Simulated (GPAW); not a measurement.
## CaS (Oldhamite): changed settings of a GW run in GPAW

Aim: change inputs of a GW run on CaS (Oldhamite) and see what moves.

Method: LDA and many-body steps on it, plane waves, in GPAW 26.7.0.

The database entry behind the starting cell differs from later determinations by our own check (0.1 to 0.3 % short, probably kX units), so it need not match the best structure at ambient conditions.

## Step 1: The starting structure

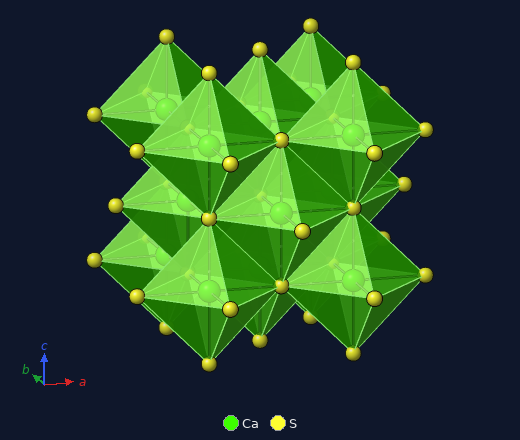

The starting structure, seen slightly off an axis (calcium green, sulfur yellow). This picture shows the conventional cell, with its axes. Some periodic images of atoms are drawn too.

As a file:

```xyz
2
Lattice="0.0000 2.8430 2.8430 2.8430 0.0000 2.8430 2.8430 2.8430 0.0000" Properties=species:S:1:pos:R:3 pbc="T T T"
Ca    0.0000    0.0000    0.0000
S     2.8430    2.8430    2.8430
```

The cell and positions come from the Crystallography Open Database and are kept as given unless a step says otherwise.

## Step 2: Base

This step: GPAW 26.7.0; G0W0 on LDA, plane waves, PAW.

G0W0 replaces the xc potential by the self-energy, built once from these orbitals. Only a window of levels is corrected, while the sums run over the empty bands that the input names.

File run.py:

```python
import json
import numpy as np
from gpaw.mpi import world
from gpaw.response.g0w0 import G0W0

gw = G0W0('full.gpw',
    filename='gw',
    kpts=[0, 5],
    bands=(6, 10),
    ecut=125,
    nbands=145,
    integrate_gamma='WS',
    mpa={'npoles': 4, 'wrange': [0, 40], 'varpi': 20.0, 'eta0': 0.01, 'eta_rest': 1.0, 'alpha': 1})
gw.calculate()
res = {mode: {k: v for k, v in r.items() if k != 'sigma_eskwn'}
       for mode, r in gw.all_results.items()}

if world.rank == 0:
    with open('result.json', 'w') as f:
        json.dump(res, f, default=lambda x: x.tolist())
```

Launch:

```console
$ mpirun -n 4 gpaw python run.py
```

Numbers of over 12 decimals in the logs are rounded to 6 here.

What it wrote:

```text
Using integrator: PointIntegrator
FrequencyGridDescriptor(from 0.000+0.010j to 40.000+20.000j eV, 8 points)
Nonperiodic BCs:  [False False False]
Using integrator: PointIntegrator
FrequencyGridDescriptor(from 0.000+0.010j to 40.000+20.000j eV, 8 points)
Nonperiodic BCs:  [False False False]
  ___  _ _ _
 |   || | | |
 | | || | | |
 |__ ||_____|
 |___|

BZ k-points: Symmetries present (total): 48

  [... matrices ...]
64 k-points: 4 x 4 x 4 Monkhorst-Pack grid + [1/8,1/8,1/8]
8 k-points in the irreducible part of the Brillouin zone
       k-points in crystal coordinates                weights
   0:     0.00000000    0.00000000    0.00000000          1/64
   1:     0.25000000    0.25000000    0.00000000          6/64
   2:     0.25000000    0.25000000    0.25000000          8/64
   3:     0.50000000    0.25000000   -0.25000000          6/64
   4:     0.50000000    0.25000000    0.25000000         12/64
   5:     0.50000000    0.50000000    0.00000000          3/64
   6:     0.50000000    0.50000000    0.25000000         24/64
   7:     0.50000000    0.50000000    0.50000000          4/64

Distributing spins, k-points and bands (1 x 2 x 4) over 4 processes
Number of blocks: 1

Quasi particle states:
k-points (IBZ indices): [0, 5]
Band range: (6, 10)
  [... matrices ...]
Computational parameters:
Plane wave cut-off: 125 eV
Number of bands: 145
Coulomb cutoff: None
Broadening: 0.1 eV

fxc modes: GW
Kernel: RPA
Using multipole approximation:
  Number of poles: 4
  Energy range: Re(E[-1]) = 1.470 Hartree
  Imaginary range: Im(E[-1]) = 0.735 Hartree
  Imaginary shift: Im(E[1]) = 0.037 Hartree
  Imaginary Origin shift: Im(E[0])= 0.000 Hartree
Summing all q:

Calculating screened Coulomb potential
No Coulomb truncation
FrequencyGridDescriptor(from 0.000+0.010j to 40.000+20.000j eV, 8 points)
Removing empty qpoint cache files...

Calculating chi0 body with:
    Ground state adapter containing:
    Number of spins: 1
    Number of kpoints: 64
    Number of irreducible kpoints: 8
    Number of completely occupied states: 8
    Number of partially occupied states: 8
    Occupied states memory: 0.9765625 M / cpu

    Linear response parametrization:
    q_c: [0.0, 0.0, 0.0]
    Number of frequency points: 8
    Planewave cutoff: 125.0
    Number of bands: 145
    Number of planewaves: 137
    Broadening (eta): 1e-06
    comm.size: 4
    kncomm.size: 4
    blockcomm.size: 1

    Memory estimate of potentially large arrays:
        chi0_wGG: 2.291138 M / cpu
Integrating chi0 body.

Symmetries of q_c:
    Direct symmetries (Uq -> q): 48
    Indirect symmetries (TUq -> q): 0
In total 48 allowed symmetries.

  [... matrices ...]
8 groups of equivalent kpoints. 87.5% reduction.

Integral kind: response function
Integrating chi0 head and wings.

Symmetries of q_c:
    Direct symmetries (Uq -> q): 48
    Indirect symmetries (TUq -> q): 0
In total 48 allowed symmetries.

  [... matrices ...]
8 groups of equivalent kpoints. 87.5% reduction.

Integral kind: response function wings

Calculating chi0 body with:
    Ground state adapter containing:
    Number of spins: 1
    Number of kpoints: 64
    Number of irreducible kpoints: 8
    Number of completely occupied states: 8
    Number of partially occupied states: 8
    Occupied states memory: 0.9765625 M / cpu

    Linear response parametrization:
[... the further q-points ...]

Results:
f:      Occupation numbers
eps:     KS-eigenvalues [eV]
vxc:     KS vxc [eV]
exx:     Exact exchange [eV]
sigma:   Self-energies [eV]
dsigma:  Self-energy derivatives
Z:       Renormalization factors
qp:      QP-energies [eV]

k-point 0 (0): (0.000, 0.000, 0.000)                GW
band       f     eps     vxc     exx   sigma  dsigma       Z      qp
                                                                   GW
   6   1.000   4.006 -15.356 -18.073   1.701  -0.307   0.765   3.229
   7   1.000   4.006 -15.356 -18.073   1.701  -0.307   0.765   3.229
   8   0.000   7.909 -11.714  -6.876  -3.998  -0.247   0.802   8.582
   9   0.000   7.982 -13.344  -6.754  -4.418  -0.279   0.782   9.680

k-point 1 (5): (0.500, 0.500, 0.000)                GW
band       f     eps     vxc     exx   sigma  dsigma       Z      qp
                                                                   GW
   6   1.000   3.179 -14.695 -17.791   1.966  -0.317   0.759   2.322
   7   1.000   3.179 -14.695 -17.791   1.966  -0.317   0.759   2.322
   8   0.000   6.170 -11.115  -5.825  -3.782  -0.248   0.801   7.379
   9   0.000   9.458 -16.464  -8.969  -4.630  -0.302   0.768  11.659
```

The job ended after 41 s (4 MPI ranks of Arm Neoverse V2, shared host; peak memory 1.1 GiB; 2.7 min of CPU time).

This step gave:

```yaml
g0w0_gap_on_the_points_computed: 4.150 eV
least_direct_g0w0_gap_on_the_computed_points: 5.056 eV
z_at_the_valence_top: 0.7650
z_at_the_conduction_bottom: 0.8014
starting_gap_on_the_mesh: 2.164 eV
k_of_the_valence_top: 0, 0, 0
k_of_the_conduction_bottom: 0.5, 0.5, 0
```

The gap on the mesh goes from 2.16 eV to 4.15 eV, a correction of +1.99 eV.

## Step 3: Number of poles

Edit run.py of step 2 so:

```diff
@@ -12,3 +12,3 @@
     integrate_gamma='WS',
-    mpa={'npoles': 4, 'wrange': [0, 40], 'varpi': 20.0, 'eta0': 0.01, 'eta_rest': 1.0, 'alpha': 1})
+    mpa={'npoles': 8, 'wrange': [0, 60], 'varpi': 20.0, 'eta0': 0.01, 'eta_rest': 1.0, 'alpha': 1})
 gw.calculate()
```

Launch:

```console
$ mpirun -n 4 gpaw python run.py
```

What it wrote:

```text
Using integrator: PointIntegrator
FrequencyGridDescriptor(from 0.000+0.010j to 60.000+20.000j eV, 16 points)
Nonperiodic BCs:  [False False False]
Using integrator: PointIntegrator
FrequencyGridDescriptor(from 0.000+0.010j to 60.000+20.000j eV, 16 points)
Nonperiodic BCs:  [False False False]
  ___  _ _ _
 |   || | | |
 | | || | | |
 |__ ||_____|
 |___|

BZ k-points: Symmetries present (total): 48

  [... matrices ...]
64 k-points: 4 x 4 x 4 Monkhorst-Pack grid + [1/8,1/8,1/8]
8 k-points in the irreducible part of the Brillouin zone
       k-points in crystal coordinates                weights
   0:     0.00000000    0.00000000    0.00000000          1/64
   1:     0.25000000    0.25000000    0.00000000          6/64
   2:     0.25000000    0.25000000    0.25000000          8/64
[...]
6:     0.50000000    0.50000000    0.25000000         24/64
   7:     0.50000000    0.50000000    0.50000000          4/64

Distributing spins, k-points and bands (1 x 2 x 4) over 4 processes
Number of blocks: 1

Quasi particle states:
k-points (IBZ indices): [0, 5]
Band range: (6, 10)
  [... matrices ...]
Computational parameters:
Plane wave cut-off: 125 eV
Number of bands: 145
Coulomb cutoff: None
Broadening: 0.1 eV

fxc modes: GW
Kernel: RPA
Using multipole approximation:
  Number of poles: 8
  Energy range: Re(E[-1]) = 2.205 Hartree
  Imaginary range: Im(E[-1]) = 0.735 Hartree
  Imaginary shift: Im(E[1]) = 0.037 Hartree
  Imaginary Origin shift: Im(E[0])= 0.000 Hartree
Summing all q:

Calculating screened Coulomb potential
No Coulomb truncation
FrequencyGridDescriptor(from 0.000+0.010j to 60.000+20.000j eV, 16 points)
Removing empty qpoint cache files...

Calculating chi0 body with:
    Ground state adapter containing:
    Number of spins: 1
[...]
Number of frequency points: 16
    Planewave cutoff: 125.0
    Number of bands: 145
    Number of planewaves: 137
    Broadening (eta): 1e-06
    comm.size: 4
    kncomm.size: 4
    blockcomm.size: 1

    Memory estimate of potentially large arrays:
        chi0_wGG: 4.582275390625 M / cpu
Integrating chi0 body.

Symmetries of q_c:
    Direct symmetries (Uq -> q): 48
    Indirect symmetries (TUq -> q): 0
In total 48 allowed symmetries.

  [... matrices ...]
8 groups of equivalent kpoints. 87.5% reduction.

Integral kind: response function
Integrating chi0 head and wings.

Symmetries of q_c:
    Direct symmetries (Uq -> q): 48
    Indirect symmetries (TUq -> q): 0
In total 48 allowed symmetries.

  [... matrices ...]
8 groups of equivalent kpoints. 87.5% reduction.

Integral kind: response function wings

Calculating chi0 body with:
    Ground state adapter containing:
    Number of spins: 1
    Number of kpoints: 64
    Number of irreducible kpoints: 8
    Number of completely occupied states: 8
    Number of partially occupied states: 8
    Occupied states memory: 0.9765625 M / cpu

    Linear response parametrization:
[... the further q-points ...]

Results:
f:      Occupation numbers
eps:     KS-eigenvalues [eV]
vxc:     KS vxc [eV]
exx:     Exact exchange [eV]
sigma:   Self-energies [eV]
dsigma:  Self-energy derivatives
Z:       Renormalization factors
qp:      QP-energies [eV]

k-point 0 (0): (0.000, 0.000, 0.000)                GW
band       f     eps     vxc     exx   sigma  dsigma       Z      qp
                                                                   GW
   6   1.000   4.006 -15.356 -18.073   1.658  -0.313   0.762   3.199
   7   1.000   4.006 -15.356 -18.073   1.658  -0.313   0.762   3.199
   8   0.000   7.909 -11.714  -6.876  -3.971  -0.250   0.800   8.602
[...]
k-point 1 (5): (0.500, 0.500, 0.000)                GW
band       f     eps     vxc     exx   sigma  dsigma       Z      qp
                                                                   GW
[...]
8   0.000   6.170 -11.115  -5.825  -3.778  -0.249   0.800   7.380
   9   0.000   9.458 -16.464  -8.969  -4.631  -0.298   0.770  11.665
```

Elapsed: 75 s, on 4 MPI ranks; peak memory 1.4 GiB.

Numbers from this step:

```
G0W0 gap on the points computed              : 4.181 eV
least direct G0W0 gap on the computed points : 5.082 eV
Z at the valence top                         : 0.7617
Z at the conduction bottom                   : 0.8004
starting gap on the mesh                     : 2.164 eV
k of the valence top                         : 0, 0, 0
k of the conduction bottom                   : 0.5, 0.5, 0
```

Against G0W0 in GPAW (4×4×4 mesh, 145 bands, screening to 125 eV, multipole), the gap moves by +0.031 eV.

## Step 4: The runs together

Times are wall times on 4 MPI ranks of Arm Neoverse V2, shared host, good to a factor of about two.

```tsv
run	mesh	bands	screening cutoff (eV)	DFT gap (eV)	gap on the mesh (eV)	direct (eV)	time
base	4×4×4	145	125	2.164	4.150	5.056	41 s
number of poles	4×4×4	145	125	2.164	4.181	5.082	75 s
```

## Step 5: What came out

| Property | Result |
| --- | --- |
| base | 4.150 eV |
| number of poles | 4.181 eV |
| known limits | not at the basis limit; coarse k mesh |

**Reading.** Number of poles: +0.031 eV against base. Bands and cutoff are finite, so the gap is not at the basis limit. The miss can reach some tenths of an eV and take either sign; the mesh is an error of its own. These stock PAW sets were not made for GW. In the G0W0 runs levels were corrected at 2 k points alone, so a gap called «on the mesh» is the least over those, and an edge elsewhere would be missed. The 4×4×4 mesh is coarse for this cell, which bears on the long-range parts of exchange and screening.

[Paths, hosts, dates, memory and timing lines, banners, echoed tables and standing remarks are left out of the program output.]

[Logs are printed without paths, hosts, clocks, repeated set-up lines and the standing remarks that a program may print on its own settings, such as how far it seeks lower states.]

[Runs of the session that timed out or met a known fault of the program may be left out.]

[Hosts, paths, dates, database ids (printed as entryN), source tags and the programs' standing remarks are cut or masked in the printed files.]
